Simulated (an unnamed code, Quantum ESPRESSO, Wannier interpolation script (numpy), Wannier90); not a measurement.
# Spin Hall response of ZrPt, part 2 of 3

How well does ZrPt turn a charge current into a spin current?

Quantum ESPRESSO and Wannier90; PBE, plane waves, spinors with spin–orbit coupling; Wannier interpolation.

So far. Step 2 (Self-consistent run): The run, held to time reversal, converged; its Fermi energy lies at 18.10 eV on this program's zero. Step 6 (A changed input): Every frozen state needs a function of its own, and at some k-point this window holds more states than there are functions. The top of the frozen window has to come down.

## (7) Wannier90

Level of this step: PBE plane-wave DFT on spinors with spin-orbit coupling, PseudoDojo norm-conserving fully relativistic potentials; Wannier functions (Wannier90).

The subspace is chosen for smoothness across the zone with the frozen states kept; with no localisation steps the functions are the projections of the trial orbitals on that subspace.

File w.win:

```
num_wann = 72
num_bands = 146
exclude_bands = 1-32
dis_win_max = 54.63
dis_froz_max = 20.1
dis_num_iter = 40
dis_conv_tol = 1e-7
dis_mix_ratio = 0.8
num_iter = 0
conv_tol = 1e-6
conv_window = 4
num_print_cycles = 50
guiding_centres = true
spinors = true
spn_formatted = true
write_u_matrices = true
begin projections
f=0.858750,0.141250,0.750000:s;p;d
f=0.141250,0.858750,0.250000:s;p;d
f=0.592265,0.407735,0.750000:s;p;d
f=0.407735,0.592265,0.250000:s;p;d
end projections
begin unit_cell_cart
ang
 1.71666256 -5.20340752 0.00000000
 1.71666256 5.20340752 0.00000000
 0.00000000 0.00000000 4.28243150
end unit_cell_cart
begin atoms_frac
Zr 0.85874984 0.14125016 0.75000000
Zr 0.14125016 0.85874984 0.25000000
Pt 0.59226488 0.40773512 0.75000000
Pt 0.40773512 0.59226488 0.25000000
end atoms_frac
mp_grid = 4 4 3
begin kpoints
 0.0000000000 0.0000000000 0.0000000000
 0.0000000000 0.0000000000 0.3333333333
 0.0000000000 0.0000000000 0.6666666667
 ... (the rest of the uniform mesh)
end kpoints
```

Started as:

```console
$ OMP_NUM_THREADS=1 mpirun -n 4 wannier90.x w > wannier90.out
```

Output:

```text
[excerpt: banners, tables of k-points and intermediate centres left out]
                                    SYSTEM
                                    ------
                              Lattice Vectors (Ang)
                    a_1     1.716663  -5.203408   0.000000
                    a_2     1.716663   5.203408   0.000000
                    a_3     0.000000   0.000000   4.282432
                   Unit Cell Volume:      76.50559  (Ang^3)
                        Reciprocal-Space Vectors (Ang^-1)
                    b_1     1.830058  -0.603757   0.000000
                    b_2     1.830058   0.603757  -0.000000
                    b_3    -0.000000   0.000000   1.467200
 *----------------------------------------------------------------------------*
 |   Site       Fractional Coordinate          Cartesian Coordinate (Ang)     |
 +----------------------------------------------------------------------------+
 | zr   1   0.85875   0.14125   0.75000   |    1.71666  -3.73344   3.21182    |
 | zr   2   0.14125   0.85875   0.25000   |    1.71666   3.73344   1.07061    |
 | pt   1   0.59226   0.40774   0.75000   |    1.71666  -0.96018   3.21182    |
 | pt   2   0.40774   0.59226   0.25000   |    1.71666   0.96018   1.07061    |
 *----------------------------------------------------------------------------*
[... cut ...]
  WF centre and spread   54  (  1.716655, -0.964657,  3.211824 )     0.88783709
  WF centre and spread   55  (  1.716662,  0.959185,  1.070608 )     1.88735466
  WF centre and spread   56  (  1.716662,  0.959185,  1.070608 )     1.88735466
  WF centre and spread   57  (  1.716670,  1.001301,  1.070608 )     2.13603316
  WF centre and spread   58  (  1.716670,  1.001301,  1.070608 )     2.13603316
  WF centre and spread   59  (  1.716671,  0.986913,  1.070608 )     2.04417366
  WF centre and spread   60  (  1.716671,  0.986913,  1.070608 )     2.04417366
  WF centre and spread   61  (  1.716669,  0.962272,  1.070608 )     2.20013997
  WF centre and spread   62  (  1.716669,  0.962272,  1.070608 )     2.20013997
  WF centre and spread   63  (  1.716661,  0.965083,  1.070608 )     0.88315556
  WF centre and spread   64  (  1.716661,  0.965083,  1.070608 )     0.88315556
  WF centre and spread   65  (  1.716656,  0.959179,  1.070608 )     0.87345047
  WF centre and spread   66  (  1.716656,  0.959179,  1.070608 )     0.87345047
  WF centre and spread   67  (  1.716663,  0.969898,  1.070608 )     0.86771629
  WF centre and spread   68  (  1.716663,  0.969898,  1.070608 )     0.86771629
  WF centre and spread   69  (  1.716655,  0.957060,  1.070608 )     0.88695994
  WF centre and spread   70  (  1.716655,  0.957060,  1.070608 )     0.88695994
  WF centre and spread   71  (  1.716655,  0.964657,  1.070608 )     0.88783709
  WF centre and spread   72  (  1.716655,  0.964657,  1.070608 )     0.88783709
  Sum of centres and spreads (123.599668, -0.000000,154.167534 )   116.26419852
         Spreads (Ang^2)       Omega I      =    68.091084058
        ================       Omega D      =     0.016522075
                               Omega OD     =    48.156592473
    Final Spread (Ang^2)       Omega Total  =   116.264198606
 Writing checkpoint file w.chk... done
 *---------------------------------------------------------------------------*
 |                               PLOTTING                                    |
 *---------------------------------------------------------------------------*
 *===========================================================================*
 *===========================================================================*
 All done: wannier90 exiting
```

On 4 MPI ranks of Arm Neoverse V2, shared host.

Wannier90's subspace iteration was stopped at its cap, which is common practice; the check of the interpolation is the first test of the model.

This step gave:

```yaml
gauge_invariant_spread: 68.09 Å²
diagonal_spread: 0.01652 Å²
off_diagonal_spread: 48.16 Å²
total_spread: 116.3 Å²
```

## (8) Check of the interpolation

Before any sum the model is held against the path.

File w.win:

```
(the same file with)
geninterp = true
```

Started as:

```console
$ OMP_NUM_THREADS=1 postw90.x w > geninterp.out
```

Output:

```text
[excerpt: banners, tables of k-points and intermediate centres left out]
                                    SYSTEM
                                    ------
                              Lattice Vectors (Ang)
                    a_1     1.716663  -5.203408   0.000000
                    a_2     1.716663   5.203408   0.000000
                    a_3     0.000000   0.000000   4.282432
                   Unit Cell Volume:      76.50559  (Ang^3)
                        Reciprocal-Space Vectors (Ang^-1)
                    b_1     1.830058  -0.603757   0.000000
                    b_2     1.830058   0.603757  -0.000000
                    b_3    -0.000000   0.000000   1.467200
 *----------------------------------------------------------------------------*
 |   Site       Fractional Coordinate          Cartesian Coordinate (Ang)     |
 +----------------------------------------------------------------------------+
 | zr   1   0.85875   0.14125   0.75000   |    1.71666  -3.73344   3.21182    |
 | zr   2   0.14125   0.85875   0.25000   |    1.71666   3.73344   1.07061    |
 | pt   1   0.59226   0.40774   0.75000   |    1.71666  -0.96018   3.21182    |
 | pt   2   0.40774   0.59226   0.25000   |    1.71666   0.96018   1.07061    |
 *----------------------------------------------------------------------------*
 *-------------------------------- POSTW90 -----------------------------------*
 |  Number of Wannier Functions               :                72             |
 |  Number of electrons per state             :                 1             |
 |  Scissor shift applied to conduction bands :             0.000             |
 |  Number of valence bands                   :       not defined             |
 |  Fermi energy (eV)                         :             0.000             |
[... cut ...]
 *----------------------------------------------------------------------------*
 *------------------------Generic Band Interpolation--------------------------*
 |  Compute Properties at given k-points      :                 T             |
 |  Calculate band gradients                  :                 F             |
 |  Write data into a single file             :                 T             |
 *----------------------------------------------------------------------------*
 *---------------------------------- K-MESH ----------------------------------*
 +----------------------------------------------------------------------------+
 |                    Distance to Nearest-Neighbour Shells                    |
 |                    ------------------------------------                    |
 |          Shell             Distance (Ang^-1)          Multiplicity         |
 |          -----             -----------------          ------------         |
 +----------------------------------------------------------------------------+
 | The b-vectors are chosen automatically                                     |
 | The following shells are used:                       1,  2,  3             |
 +----------------------------------------------------------------------------+
 |                        Shell   # Nearest-Neighbours                        |
 |                        -----   --------------------                        |
 |                          1               2                                 |
 |                          2               4                                 |
 |                          3               2                                 |
 +----------------------------------------------------------------------------+
 | Completeness relation is fully satisfied [Eq. (B1), PRB 56, 12847 (1997)]  |
 +----------------------------------------------------------------------------+
 |                  b_k Vectors (Ang^-1) and Weights (Ang^2)                  |
 |                  ----------------------------------------                  |
 |            No.         b_k(x)      b_k(y)      b_k(z)        w_b           |
 |            ---        --------------------------------     --------        |
 +----------------------------------------------------------------------------+
 |                           b_k Directions (Ang^-1)                          |
 |                           -----------------------                          |
 |            No.           x           y           z                         |
 |            ---        --------------------------------                     |
 +----------------------------------------------------------------------------+
 Reading restart information from file w.chk :
 written on   at 20:30:03 ... done
 *---------------------------------------------------------------------------*
 |                      Generic Band Interpolation routines                  |
 *---------------------------------------------------------------------------*
 |                                All done.                                  |
 *---------------------------------------------------------------------------*
 *===========================================================================*
 *===========================================================================*
 All done: postw90 exiting
```

Hardware: 1 MPI rank.

Wannier model against the run's bands. The electronic bands at the labelled points (eV, zero at the Fermi level; # counts the bands kept):

```tsv
point	#25	#26	#27	#28	#29	#30	#31	#32
Γ	-0.66	-0.66	1.04	1.04	1.07	1.07	1.59	1.59
Y	-0.84	-0.84	0.42	0.42	0.90	0.90	1.58	1.58
C0	-1.31	-1.31	-1.07	-1.07	-0.23	-0.23	0.24	0.24
Σ0	-1.31	-1.31	-1.07	-1.07	-0.23	-0.23	0.24	0.24
Γ	-0.66	-0.66	1.04	1.04	1.07	1.07	1.59	1.59
Z	-0.83	-0.83	-0.83	-0.83	0.69	0.69	0.69	0.69
```

The same for DFT:

```tsv
point	#25	#26	#27	#28	#29	#30	#31	#32
Γ	-0.66	-0.66	1.04	1.04	1.07	1.07	1.59	1.59
Y	-0.84	-0.84	0.42	0.42	0.90	0.90	1.58	1.58
C0	-1.32	-1.32	-1.08	-1.08	-0.20	-0.20	0.26	0.26
Σ0	-1.32	-1.32	-1.08	-1.08	-0.20	-0.20	0.26	0.26
Γ	-0.66	-0.66	1.04	1.04	1.07	1.07	1.59	1.59
Z	-0.87	-0.87	-0.87	-0.87	0.72	0.72	0.72	0.72
```

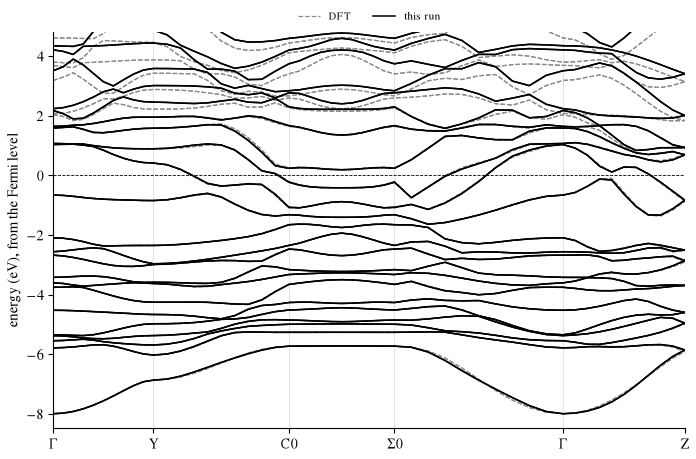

Electronic bands along the path; dashed: DFT.

This step gave:

* miss along the path near the Fermi energy, r.m.s.: 0.0211 eV
* miss along the path near the Fermi energy, largest: 0.1204 eV

## (9) Sums over the zone

Now the model is summed over the zone. Several meshes show the convergence; the finer ones use the symmetry of the state to skip equivalent points.

A script takes Wannier90's subspace and gauge as they are, with no iterations of its own, and reads the exact spin matrices. Pairs of states closer than 0.02 eV are damped in the spin and orbital sums (the key broadening serves the optics alone). Meshes are rounded to multiples of the Wannier mesh, and the results are averaged over the point group, which imposes its zeros and equalities. 

File berry.in:

```
seed = w
model = wannier90
reduce_mesh = true
fermi_energy = 18.10158
temperature = 100
threads = 4
electrons = 28
meshes = 12 12 9  24 24 18  40 40 30
outer_window = 9.91 54.63
frozen_window = 9.91 20.1
broadening = 0.2
```

Started as:

```console
$ python berry.py berry.in
```

Output:

```text
Wannier interpolation of Berry-phase quantities

 bands 146, functions 72, k-points 48 (4 4 3), neighbours 8
 states in the outer window: 136 to 144; frozen: 34 to 38
 subspace: Omega_I = 68.0911 A^2 [...]; least singular value of the projections 5.35e-02; [...]; share on the trial orbitals 0.9701
 total spread 116.2642 A^2
   n      centre (A)                     spread (A^2)
   1    1.7167   -3.7560    3.2118     2.5147
   2    1.7167   -3.7560    3.2118     2.5147
   3    1.7167   -3.4154    3.2118     2.6264
   4    1.7167   -3.4154    3.2118     2.6264
   5    1.7167   -3.4820    3.2118     2.5124
   6    1.7167   -3.4820    3.2118     2.5124
[...]
sums are averaged over 16 operations of the point group (8 with time reversal)
 Fermi level of the model for 28 electrons at 100 K: 18.1170 eV (+15 meV from the typed one)
 model ready after 9 s

 anomalous Hall conductivity at the Fermi level (S/cm)
   mesh            T = 0: yz          zx          xy    |  T: yz          zx          xy       seconds   points summed
   12   12    9          0.0         0.0         0.0  |         0.0         0.0         0.0       4.8      1296
   24   24   18          0.0         0.0         0.0  |         0.0         0.0         0.0       8.9      2496
   40   40   30          0.0         0.0         0.0  |         0.0         0.0         0.0      31.6      8928
 mesh 12 12 9: spin Hall z:xy x:yz y:zx     -42.8     169.9     104.6; orbital    2899.7    3662.6    1695.0; Nernst   0.000   0.000   0.000
 mesh 24 24 18: spin Hall z:xy x:yz y:zx      28.5       6.8    -133.9; orbital    2369.7    3481.8    1839.1; Nernst   0.000   0.000   0.000
 mesh 40 40 30: spin Hall z:xy x:yz y:zx      78.2      20.1    -229.9; orbital    2675.8    3655.8    1775.2; Nernst   0.000   0.000   0.000
 largest part removed by the averaging on the shifted mesh 12 12 9 (noise of model and mesh): ahc 7, shc 76, ohc 80

 at the Fermi level, T = 100 K: states below 28.005, density of states 1.627 /eV a cell
[...]
plasma energies xx yy zz (eV):    4.139    3.029    3.398
[...]
spin Hall conductivity ((hbar/e) S/cm); rows current, columns field
   x         0.0        0.0        0.0
             0.0        0.0       20.1
             0.0      -33.9        0.0
   y         0.0        0.0      185.4
             0.0        0.0        0.0
          -229.9        0.0        0.0
   z         0.0       78.2        0.0
          -116.7        0.0        0.0
             0.0        0.0        0.0
 orbital (atom-centred) Hall conductivity ((hbar/e) S/cm); rows current, columns field
   x         0.0        0.0        0.0
             0.0        0.0     3655.8
             0.0    -2629.9        0.0
   y         0.0        0.0    -2099.5
             0.0        0.0        0.0
          1775.2        0.0        0.0
   z         0.0     2675.8        0.0
         -2971.3        0.0        0.0
             0.0        0.0        0.0
[...]
done after 54 s
```

Elapsed: 54 s, on 4 threads; peak memory 0.92 GiB.

The model follows the run's bands within 1.5 eV of the Fermi energy to 21 meV r.m.s. and 120 meV at worst, inside the 50 and 400 meV that were set as limits.

On the meshes from coarse to fine the spin Hall component z:xy at 100 K reads -43, 28 and 78 (hbar/e) S/cm. The last step changes it by about 64 %, so the sum is not converged.

T = 100 K, mesh [40, 40, 30]. The spin Hall conductivity by shift of the Fermi energy, zero at the neutral filling; values in (hbar/e) S/cm:

```tsv
shift of the Fermi energy (eV)	z:xy	x:yz	y:zx
-1.50	448	339	848
-1.25	435	305	590
-1.00	511	412	324
-0.75	298	372	103
-0.50	162	142	-34.5
-0.25	191	60.7	-48.4
0.00	78.2	20.1	-230
0.25	265	13.6	90.3
0.50	3	-148	156
0.75	50.7	-125	-35.3
1.00	837	380	172
1.25	642	123	422
1.50	234	119	443
```

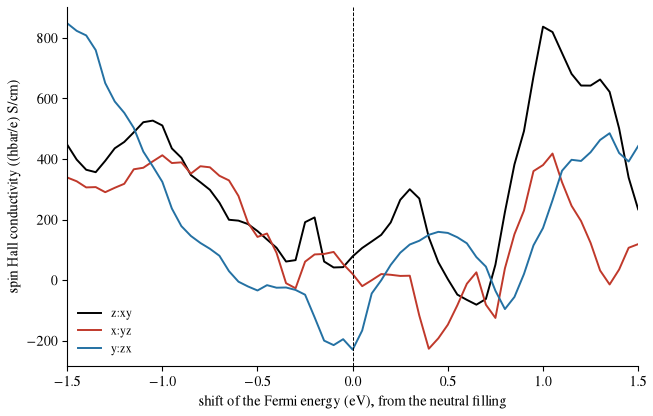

Spin Hall conductivity against shift of the Fermi energy.

The orbital current is built from atom-centred L of all projected shells; its size, and at times its sign, hang on that choice and on the model.

T = 100 K, mesh [40, 40, 30]. The orbital Hall conductivity by shift of the Fermi energy, zero at the neutral filling; values in (hbar/e) S/cm:

```tsv
shift of the Fermi energy (eV)	z:xy	x:yz	y:zx
-1.50	382	-260	-818
-1.25	945	156	-721
-1.00	1818	719	255
-0.75	2560	1393	1575
-0.50	2849	2087	1836
-0.25	3368	3063	1633
0.00	2676	3656	1775
0.25	2012	4174	2122
0.50	2528	4232	2357
0.75	4225	3990	2176
1.00	5031	4624	2413
1.25	3863	4125	2079
1.50	3561	4144	1882
```

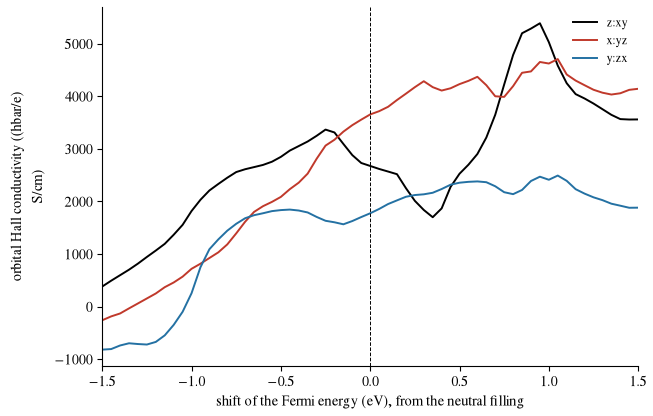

Orbital Hall conductivity, plotted against shift of the Fermi energy.

(Continued in part 3 of 3.)

[Logs and program files are shortened in this print: banners, set-up blocks, solver, clock and traceback lines can be left out without a mark of their own.]

[Logs are printed without paths, hosts, clocks, repeated set-up lines and the standing remarks that a program may print on its own settings, such as how far it seeks lower states.]

[Hosts, paths, dates, database ids (printed as entryN), source tags and the programs' standing remarks are cut or masked in the printed files.]

[Where a cell is said to come from a database of computed structures, the database is the Materials Project.]

[Lattice constants of own cells that a recipe calls measured were typed without a cited source.]

[This study's Quantum ESPRESSO runs used version 7.5.]
